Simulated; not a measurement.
Geometry relaxation, with input and output: PbSe (part 1 of 2)

- system: PbSe (P1, 4 atoms in the cell)
- method: DFT PBEsol, scalar-relativistic, plane waves, PAW, no spin polarisation

The structure derives from a Materials Project entry. Figures and captions count atoms from 1; the log counts them from 0 in places.

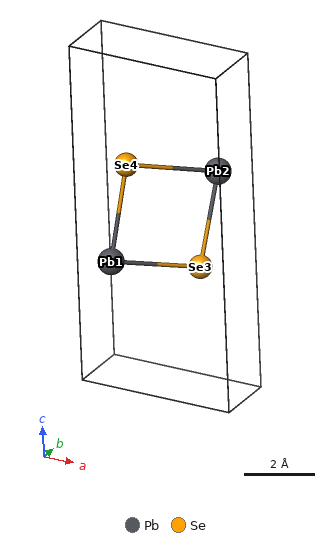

*The structure as given in the input (ball-and-stick view of the cell of the calculation, with the vacuum cut short, seen slightly off an axis; atoms are numbered from 1 in the order of the input).*

**Input**
```yaml
crystal:
  lattice:
    - [4.4148899595, 0.0, 0.0]
    - [-0.0103110241, 4.4148779187, 0.0]
    - [-2.2022894676, -2.2074389594, 12.000799]
  atoms:
    - { symbol: Pb, position: [0.185454, 0.19981, 0.382376] }
    - { symbol: Pb, position: [0.80684, 0.807304, 0.618443] }
    - { symbol: Se, position: [0.684266, 0.699895, 0.377965] }
    - { symbol: Se, position: [0.287332, 0.323146, 0.623194] }
basis:
  ecutwfc: 420
  ecutrho_ratio: 4
kpoints:
  mp_grid: { grid: [8, 8, 8] }
hamiltonian:
  xc: pbesol
scf:
  occupations: { method: gaussian, width: 0.05 }
output:
  forces: true
  stress: true
  eigenvalues: true
relax:
  f_tol: 0.01
  max_steps: 60
  cell: { stress_tol: 0.04 }
```

Launched with:
```bash
dft run input.yaml --threads 4 --pin off --max-ram 9216MiB --backend cpu --events-out ev --progress --plain --runs-dir out
```

**Log**
```
Engine: dft, x86_64-unknown-linux-gnu
Pseudopotentials: kind: paw
Pseudopotential: Pb, paw, valence charge 14, recommended cutoff 420 eV (normal), Pb.paw
Pseudopotential: Se, paw, valence charge 16, recommended cutoff 420 eV (normal), Se.paw
Functional definition: PBEsol
  exchange = pbesol_x
  correlation = pbesol_c
Crystal: 4 atoms, lattice volume = 233.910 Å³
Basis set: ecut = 420 eV, 4609 PW (Γ), exchange–correlation on 60×60×180 points (8 copies of the dense FFT grid, shifted against one another)
Bands: 36, of which v1, the nominal top of the filled ones, is band 30 counted from 1 (29 counted from 0)
Symmetry: 1 space group operations
Space group: P1 (ITA 1), of the structure as read, at distance tolerance 6.2e-5 Å
k-points: 260 of 512 (time reversal used)
Non-local potential: Pb, projectors of the file, l = 0: 2, l = 1: 2, l = 2: 2, l = 3: 2
Non-local potential: Se, projectors of the file, l = 0: 2, l = 1: 2, l = 2: 3, l = 3: 1
PAW form: soft (Blöchl's): semilocal exchange-correlation on the pseudo side does not see the compensation charge
PAW frozen core: Pb, regenerated for the run's functional, and the local potential with it (the file was generated under x = pbe(κ = 0.804, μ = 0.2195149727645171), c = pbe(β = 0.06672455060314922))
PAW frozen core: Se, regenerated for the run's functional, and the local potential with it (the file was generated under x = pbe(κ = 0.804, μ = 0.2195149727645171), c = pbe(β = 0.06672455060314922))
PAW one-centre angular grid: Pb, 590 points (default); XC on 64 Gauss nodes
PAW one-centre angular grid: Se, 590 points (default); XC on 64 Gauss nodes
Initial density: superposition of atomic densities (neutral atoms: chi_scale 0, normalization atom), corrected by the library's trained network
Initial wavefunctions: pseudopotential atomic-orbital guess
Functional: x = pbesol(κ = 0.804, μ = 0.12345679012345678), c = pbesol(β = 0.046)
SCF iter   1: F=—  HF=-34359.889963 eV  |F-HF|=—  |Δ(HF+E_count)|=         —  Δρ=1.70e-3  dr2=2.62e-2  ethr=1.77e-3  ⟨swp⟩=8.0  Hψ=42103  notcnv=0  defer=7
preconditioner: auto → Resta (q_TF=auto, 2.175 Å⁻¹)  ε∞=2.2  [insulator: Δε(μ)=1.431 eV  Ē_g=14.042 eV  σ=0.050 eV  W_gap=1.00  n_scr=44 (ndim 8)  ℏωp=15.4 eV  f_vac=0.462  D(μ)=0.00/eV (n_scr^D=0)  ε∞_Penn≈2.2  vacuum switching on, ρ_ref=1.4e-2 e/Å³]
SCF iter   2: F=—  HF=-34359.882576 eV  |F-HF|=—  |Δ(HF+E_count)|=   7.39e-3  Δρ=9.36e-4  dr2=3.39e-3  ethr=4.37e-5  ⟨swp⟩=2.0  Hψ=13925  notcnv=0  defer=455
SCF iter   3: F=—  HF=-34359.882204 eV  |F-HF|=—  |Δ(HF+E_count)|=   3.71e-4  Δρ=3.15e-4  dr2=5.91e-4  ethr=5.64e-6  ⟨swp⟩=3.0  Hψ=14611  notcnv=0  defer=455
SCF iter   4: F=—  HF=-34359.882251 eV  |F-HF|=—  |Δ(HF+E_count)|=   4.74e-5  Δρ=1.02e-4  dr2=4.00e-5  ethr=9.86e-7  ⟨swp⟩=2.0  Hψ=10753  notcnv=0  defer=455
SCF iter   5: F=—  HF=-34359.882303 eV  |F-HF|=—  |Δ(HF+E_count)|=   5.15e-5  Δρ=4.35e-5  dr2=9.67e-6  ethr=6.66e-8  ⟨swp⟩=2.0  Hψ=16736  notcnv=0  defer=455
SCF iter   6: F=—  HF=-34359.882303 eV  |F-HF|=—  |Δ(HF+E_count)|=   1.40e-7  Δρ=1.79e-5  dr2=2.88e-6  ethr=1.61e-8  ⟨swp⟩=2.0  Hψ=16703  notcnv=0  defer=455
SCF iter   7: F=—  HF=-34359.882303 eV  |F-HF|=—  |Δ(HF+E_count)|=   4.51e-7  Δρ=8.68e-6  dr2=6.21e-7  ethr=4.80e-9  ⟨swp⟩=2.0  Hψ=10253  notcnv=0  defer=455
iter 8 did not close the SCF: its close was put off until two iterations running show no level that it waits for move by more than its bar (scf_convergence_deferred on its scf_iter line)
SCF iter   8: F=-34359.882303 eV  HF=-34359.882303 eV  |F-HF|=1.20e-8  |Δ(HF+E_count)|=   1.36e-7  Δρ=3.23e-6  dr2=5.96e-8  ethr=1.67e-10  ⟨swp⟩=8.3  Hψ=41636  notcnv=0
iter 9 did not close the SCF: its close was put off until two iterations running show no level that it waits for move by more than its bar (scf_convergence_deferred on its scf_iter line)
SCF iter   9: F=-34359.882303 eV  HF=-34359.882303 eV  |F-HF|=9.46e-10  |Δ(HF+E_count)|=   2.59e-8  Δρ=6.72e-7  dr2=2.23e-9  ethr=9.93e-11  ⟨swp⟩=2.7  Hψ=30871  notcnv=0
SCF iter  10: F=-34359.882303 eV  HF=-34359.882303 eV  |F-HF|=7.28e-12  |Δ(HF+E_count)|=  4.58e-10  Δρ=1.31e-7  dr2=5.60e-11  ethr=3.72e-12  ⟨swp⟩=1.3  Hψ=27848  notcnv=0
SCF 1 converged in 10 iterations: F = -34359.882303 eV  dr2 = 5.60e-11
  greatest PAW one-centre occupation: 1.000 electrons in one spin orbital (limit 2), on the Se atom at site 3 (counted from 0), in its partial waves of l = 2
relax step   1: F+E_penalty+E_count = -34359.88230341 eV  Δ(F+E_penalty+E_count) = +0.000e0 eV  max|allowed force component| = 4.587e-1 eV/Å  Δτ_max = 0.0000 Å  P = -1.563 GPa  Ω = 233.910 Å³  (10 SCF iters, dr2 threshold 1.00e-7 eV, accepted)
Crystal: 4 atoms, lattice volume = 221.632 Å³
Basis set: ecut = 420 eV, 4289 PW (Γ), exchange–correlation on 60×60×180 points (8 copies of the dense FFT grid, shifted against one another)
Initial density: handed on by an earlier stage of this run
Initial wavefunctions: those handed on with the density
iter 1 solved again at ethr=6.12e-5 eV; its pass at ethr=3.10e-3 eV (dr2=3.67e-2 eV) is discarded
SCF iter   1: F=—  HF=-34359.927334 eV  |F-HF|=—  |Δ(HF+E_count)|=         —  Δρ=3.17e-3  dr2=3.37e-2  ethr=6.12e-5  ⟨swp⟩=2.2  Hψ=54123  notcnv=0
preconditioner: auto → Resta (q_TF=auto, 2.194 Å⁻¹)  ε∞=2.2  [insulator: Δε(μ)=1.370 eV  Ē_g=14.391 eV  σ=0.050 eV  W_gap=1.00  n_scr=44 (ndim 8)  ℏωp=15.8 eV  f_vac=0.478  D(μ)=0.00/eV (n_scr^D=0)  ε∞_Penn≈2.2  vacuum switching on, ρ_ref=1.5e-2 e/Å³]
SCF iter   2: F=—  HF=-34359.920657 eV  |F-HF|=—  |Δ(HF+E_count)|=   6.68e-3  Δρ=1.69e-3  dr2=6.25e-3  ethr=5.62e-5  ⟨swp⟩=2.2  Hψ=13121  notcnv=0
SCF iter   3: F=—  HF=-34359.920331 eV  |F-HF|=—  |Δ(HF+E_count)|=   3.26e-4  Δρ=4.46e-4  dr2=1.20e-3  ethr=1.04e-5  ⟨swp⟩=2.8  Hψ=14921  notcnv=0
SCF iter   4: F=—  HF=-34359.920342 eV  |F-HF|=—  |Δ(HF+E_count)|=   1.10e-5  Δρ=2.58e-4  dr2=8.87e-4  ethr=2.00e-6  ⟨swp⟩=2.7  Hψ=17150  notcnv=0
SCF iter   5: F=—  HF=-34359.920220 eV  |F-HF|=—  |Δ(HF+E_count)|=   1.22e-4  Δρ=7.85e-5  dr2=2.40e-5  ethr=1.48e-6  ⟨swp⟩=1.8  Hψ=9814  notcnv=0
SCF iter   6: F=—  HF=-34359.920249 eV  |F-HF|=—  |Δ(HF+E_count)|=   2.87e-5  Δρ=3.37e-5  dr2=2.21e-6  ethr=3.99e-8  ⟨swp⟩=2.0  Hψ=15860  notcnv=0
SCF iter   7: F=-34359.920251 eV  HF=-34359.920251 eV  |F-HF|=2.73e-8  |Δ(HF+E_count)|=   1.55e-6  Δρ=6.71e-6  dr2=1.06e-7  ethr=6.67e-10  ⟨swp⟩=7.6  Hψ=44236  notcnv=0
SCF 2 converged in 7 iterations: F = -34359.920251 eV  dr2 = 1.06e-7
relax step   2: F+E_penalty+E_count = -34359.92025054 eV  Δ(F+E_penalty+E_count) = -3.795e-2 eV  max|allowed force component| = 5.726e-1 eV/Å  Δτ_max = 0.1355 Å  P = +1.130 GPa  Ω = 221.632 Å³  energy of the carried Pulay correction = +6.610e-4 eV  (7 SCF iters, dr2 threshold 4.00e-7 eV, accepted)
Crystal: 4 atoms, lattice volume = 225.231 Å³
Basis set: ecut = 420 eV, 4381 PW (Γ), exchange–correlation on 60×60×180 points (8 copies of the dense FFT grid, shifted against one another)
iter 1 solved again at ethr=1.83e-5 eV; its pass at ethr=3.10e-3 eV (dr2=1.10e-2 eV) is discarded
SCF iter   1: F=—  HF=-34359.974499 eV  |F-HF|=—  |Δ(HF+E_count)|=         —  Δρ=1.84e-3  dr2=1.11e-2  ethr=1.83e-5  ⟨swp⟩=2.0  Hψ=53583  notcnv=0
preconditioner: auto → Resta (q_TF=auto, 2.188 Å⁻¹)  ε∞=2.2  [insulator: Δε(μ)=1.442 eV  Ē_g=14.181 eV  σ=0.050 eV  W_gap=1.00  n_scr=44 (ndim 8)  ℏωp=15.6 eV  f_vac=0.470  D(μ)=0.00/eV (n_scr^D=0)  ε∞_Penn≈2.2  vacuum switching on, ρ_ref=1.5e-2 e/Å³]
SCF iter   2: F=—  HF=-34359.972229 eV  |F-HF|=—  |Δ(HF+E_count)|=   2.27e-3  Δρ=9.70e-4  dr2=1.78e-3  ethr=1.83e-5  ⟨swp⟩=2.5  Hψ=13257  notcnv=0
SCF iter   3: F=—  HF=-34359.972206 eV  |F-HF|=—  |Δ(HF+E_count)|=   2.34e-5  Δρ=2.98e-4  dr2=2.99e-4  ethr=2.97e-6  ⟨swp⟩=2.9  Hψ=16881  notcnv=0
SCF iter   4: F=—  HF=-34359.972263 eV  |F-HF|=—  |Δ(HF+E_count)|=   5.74e-5  Δρ=1.36e-4  dr2=2.42e-4  ethr=4.98e-7  ⟨swp⟩=2.0  Hψ=15878  notcnv=0
SCF iter   5: F=—  HF=-34359.972229 eV  |F-HF|=—  |Δ(HF+E_count)|=   3.46e-5  Δρ=4.35e-5  dr2=1.04e-5  ethr=4.03e-7  ⟨swp⟩=2.0  Hψ=10488  notcnv=0
SCF iter   6: F=—  HF=-34359.972228 eV  |F-HF|=—  |Δ(HF+E_count)|=   3.64e-7  Δρ=1.84e-5  dr2=5.41e-7  ethr=1.73e-8  ⟨swp⟩=2.0  Hψ=10826  notcnv=0
SCF iter   7: F=-34359.972229 eV  HF=-34359.972229 eV  |F-HF|=2.98e-8  |Δ(HF+E_count)|=   6.56e-7  Δρ=3.76e-6  dr2=5.52e-8  ethr=6.67e-10  ⟨swp⟩=6.5  Hψ=39365  notcnv=0
SCF 3 converged in 7 iterations: F = -34359.972229 eV  dr2 = 5.52e-8
relax step   3: F+E_penalty+E_count = -34359.97222908 eV  Δ(F+E_penalty+E_count) = -5.198e-2 eV  max|allowed force component| = 5.854e-2 eV/Å  Δτ_max = 0.0832 Å  P = -0.178 GPa  Ω = 225.231 Å³  energy of the carried Pulay correction = +4.610e-4 eV  (7 SCF iters, dr2 threshold 4.00e-7 eV, accepted)
Crystal: 4 atoms, lattice volume = 222.530 Å³
iter 1 solved again at ethr=3.51e-6 eV; its pass at ethr=3.10e-3 eV (dr2=2.11e-3 eV) is discarded
SCF iter   1: F=—  HF=-34359.975097 eV  |F-HF|=—  |Δ(HF+E_count)|=         —  Δρ=9.11e-4  dr2=2.10e-3  ethr=3.51e-6  ⟨swp⟩=2.1  Hψ=51632  notcnv=0
preconditioner: auto → Resta (q_TF=auto, 2.193 Å⁻¹)  ε∞=2.2  [insulator: Δε(μ)=1.443 eV  Ē_g=14.250 eV  σ=0.050 eV  W_gap=1.00  n_scr=44 (ndim 8)  ℏωp=15.7 eV  f_vac=0.470  D(μ)=0.00/eV (n_scr^D=0)  ε∞_Penn≈2.2  vacuum switching on, ρ_ref=1.5e-2 e/Å³]
SCF iter   2: F=—  HF=-34359.974726 eV  |F-HF|=—  |Δ(HF+E_count)|=   3.71e-4  Δρ=4.58e-4  dr2=4.57e-4  ethr=3.50e-6  ⟨swp⟩=2.1  Hψ=14411  notcnv=0
SCF iter   3: F=—  HF=-34359.974709 eV  |F-HF|=—  |Δ(HF+E_count)|=   1.67e-5  Δρ=9.16e-5  dr2=2.93e-5  ethr=7.62e-7  ⟨swp⟩=2.2  Hψ=11900  notcnv=0
SCF iter   4: F=—  HF=-34359.974738 eV  |F-HF|=—  |Δ(HF+E_count)|=   2.86e-5  Δρ=3.49e-5  dr2=1.13e-5  ethr=4.88e-8  ⟨swp⟩=2.0  Hψ=17160  notcnv=0
SCF iter   5: F=—  HF=-34359.974737 eV  |F-HF|=—  |Δ(HF+E_count)|=   1.02e-6  Δρ=1.64e-5  dr2=2.06e-6  ethr=1.89e-8  ⟨swp⟩=2.1  Hψ=11104  notcnv=0
SCF iter   6: F=-34359.974737 eV  HF=-34359.974737 eV  |F-HF|=7.64e-8  |Δ(HF+E_count)|=   5.86e-8  Δρ=6.83e-6  dr2=8.95e-8  ethr=3.57e-10  ⟨swp⟩=4.6  Hψ=39242  notcnv=0
SCF 4 converged in 6 iterations: F = -34359.974737 eV  dr2 = 8.95e-8
relax step   4: F+E_penalty+E_count = -34359.97473662 eV  Δ(F+E_penalty+E_count) = -2.508e-3 eV  max|allowed force component| = 2.383e-2 eV/Å  Δτ_max = 0.0446 Å  P = +0.143 GPa  Ω = 222.530 Å³  energy of the carried Pulay correction = +6.105e-4 eV  (6 SCF iters, dr2 threshold 2.14e-7 eV, accepted)
Crystal: 4 atoms, lattice volume = 223.916 Å³
Basis set: ecut = 420 eV, 4335 PW (Γ), exchange–correlation on 60×60×180 points (8 copies of the dense FFT grid, shifted against one another)
iter 1 solved again at ethr=4.89e-7 eV; its pass at ethr=3.10e-3 eV (dr2=2.93e-4 eV) is discarded
SCF iter   1: F=—  HF=-34359.976190 eV  |F-HF|=—  |Δ(HF+E_count)|=         —  Δρ=2.88e-4  dr2=2.62e-4  ethr=4.89e-7  ⟨swp⟩=3.1  Hψ=49406  notcnv=0
preconditioner: auto → Resta (q_TF=auto, 2.191 Å⁻¹)  ε∞=2.2  [insulator: Δε(μ)=1.461 eV  Ē_g=14.232 eV  σ=0.050 eV  W_gap=1.00  n_scr=44 (ndim 8)  ℏωp=15.7 eV  f_vac=0.471  D(μ)=0.00/eV (n_scr^D=0)  ε∞_Penn≈2.2  vacuum switching on, ρ_ref=1.5e-2 e/Å³]
SCF iter   2: F=—  HF=-34359.976128 eV  |F-HF|=—  |Δ(HF+E_count)|=   6.21e-5  Δρ=1.50e-4  dr2=6.15e-5  ethr=4.37e-7  ⟨swp⟩=1.9  Hψ=10312  notcnv=0
SCF iter   3: F=—  HF=-34359.976143 eV  |F-HF|=—  |Δ(HF+E_count)|=   1.49e-5  Δρ=4.72e-5  dr2=2.95e-5  ethr=1.02e-7  ⟨swp⟩=2.8  Hψ=15235  notcnv=0
SCF iter   4: F=—  HF=-34359.976139 eV  |F-HF|=—  |Δ(HF+E_count)|=   4.72e-6  Δρ=1.75e-5  dr2=2.40e-6  ethr=4.91e-8  ⟨swp⟩=2.0  Hψ=10608  notcnv=0
SCF iter   5: F=-34359.976138 eV  HF=-34359.976138 eV  |F-HF|=7.39e-8  |Δ(HF+E_count)|=   1.86e-7  Δρ=6.78e-6  dr2=8.59e-8  ethr=2.91e-10  ⟨swp⟩=4.6  Hψ=40844  notcnv=0
SCF 5 converged in 5 iterations: F = -34359.976138 eV  dr2 = 8.59e-8
  greatest PAW one-centre occupation: 1.000 electrons in one spin orbital (limit 2), on the Se atom at site 2 (counted from 0), in its partial waves of l = 2
relax step   5: F+E_penalty+E_count = -34359.97613844 eV  Δ(F+E_penalty+E_count) = -1.402e-3 eV  max|allowed force component| = 8.225e-3 eV/Å  Δτ_max = 0.0114 Å  P = +0.001 GPa  Ω = 223.916 Å³  energy of the carried Pulay correction = +5.335e-4 eV  (5 SCF iters, dr2 threshold 1.75e-7 eV, accepted)
Initial wavefunctions: pseudopotential atomic-orbital guess (no wavefunctions were taken with the density)
iter 1 solved again at ethr=1.95e-7 eV; its pass at ethr=3.10e-3 eV (dr2=1.17e-4 eV) is discarded
SCF iter   1: F=—  HF=-34359.975654 eV  |F-HF|=—  |Δ(HF+E_count)|=         —  Δρ=3.44e-5  dr2=5.66e-7  ethr=1.95e-7  ⟨swp⟩=3.6  Hψ=67104  notcnv=0
preconditioner: auto → Resta (q_TF=auto, 2.191 Å⁻¹)  ε∞=2.2  [insulator: Δε(μ)=1.462 eV  Ē_g=14.232 eV  σ=0.050 eV  W_gap=1.00  n_scr=44 (ndim 8)  ℏωp=15.7 eV  f_vac=0.471  D(μ)=0.00/eV (n_scr^D=0)  ε∞_Penn≈2.2  vacuum switching on, ρ_ref=1.5e-2 e/Å³]
SCF iter   2: F=—  HF=-34359.975626 eV  |F-HF|=—  |Δ(HF+E_count)|=   2.85e-5  Δρ=1.68e-5  dr2=1.39e-7  ethr=9.44e-10  ⟨swp⟩=2.0  Hψ=17161  notcnv=0
SCF iter   3: F=—  HF=-34359.975626 eV  |F-HF|=—  |Δ(HF+E_count)|=   1.18e-7  Δρ=4.13e-6  dr2=1.43e-8  ethr=2.32e-10  ⟨swp⟩=2.0  Hψ=11440  notcnv=0
SCF iter   4: F=—  HF=-34359.975626 eV  |F-HF|=—  |Δ(HF+E_count)|=   7.83e-9  Δρ=8.09e-7  dr2=5.12e-9  ethr=2.38e-11  ⟨swp⟩=2.0  Hψ=17160  notcnv=0
SCF iter   5: F=—  HF=-34359.975626 eV  |F-HF|=—  |Δ(HF+E_count)|=  1.31e-10  Δρ=3.90e-7  dr2=1.50e-9  ethr=8.53e-12  ⟨swp⟩=2.0  Hψ=10692  notcnv=0
SCF iter   6: F=—  HF=-34359.975626 eV  |F-HF|=—  |Δ(HF+E_count)|=  2.69e-10  Δρ=1.83e-7  dr2=7.50e-11  ethr=2.50e-12  ⟨swp⟩=2.0  Hψ=10292  notcnv=0
SCF iter   7: F=-34359.975626 eV  HF=-34359.975626 eV  |F-HF|=7.28e-12  |Δ(HF+E_count)|=  7.28e-12  Δρ=3.49e-8  dr2=4.48e-12  ethr=1.00e-12  ⟨swp⟩=6.8  Hψ=42468  notcnv=0
SCF 6 converged in 7 iterations: F = -34359.975626 eV  dr2 = 4.48e-12
relax step   6: F+E_penalty+E_count = -34359.97562599 eV  Δ(F+E_penalty+E_count) = +5.125e-4 eV  max|allowed force component| = 8.235e-3 eV/Å  Δτ_max = 0.0000 Å  P = +0.001 GPa  Ω = 223.916 Å³  stress off target by 1.58e-2 GPa  SCF on the basis re-selected at this cell (its energy is not comparable with the rows above)  (7 SCF iters)
```

Run time: the PBEsol cell relaxation behind this (4 atoms in its input) took 9.2 min (wall time) on 4 threads of Intel Xeon at 2.5 GHz (Skylake/Cascade Lake), with a peak memory of 1.8 GiB. The host was shared with other jobs. The program was a development build.
